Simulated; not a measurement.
# Atoms in ReSe₂

ReSe₂, triclinic, space group P1̄ (No. 2), a = 6.606 Å, b = 6.715 Å, c = 6.738 Å, α = 70.1°, β = 76.3° and γ = 61.2°. The picture shows the structure after relaxing cell and atoms with PBE with D4 dispersion.

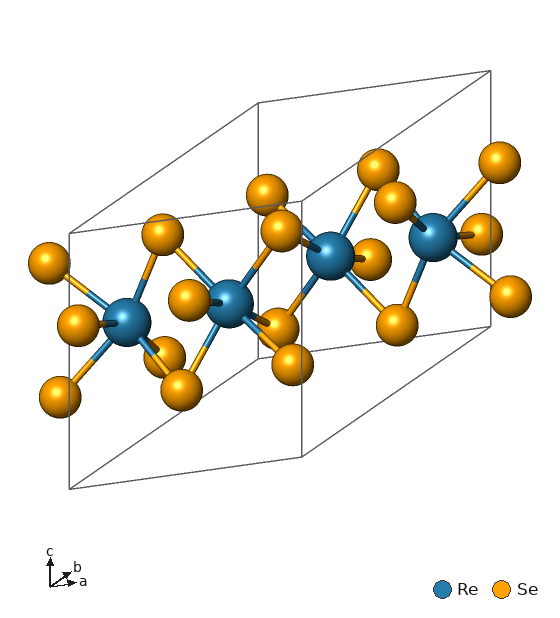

Thin lines mark the conventional cell. Atoms beyond the cell are drawn where they complete the neighbours of those inside.

Each Re has six Se neighbours, 2.44–2.63 Å away. Each Se is bound to three Re. The bonds drawn link the atoms into layers; none run from one layer to the next.

The conventional cell holds 4 formula units in 245.2 Å³, which makes a density of 9.32 g/cm³.

Measured cost: 2.1 min on 8 threads of Arm Neoverse V2, shared host (cell relaxation, PBE+D4, ReSe2, 12 atoms, k-mesh 4×4×4, cutoff 420 eV).
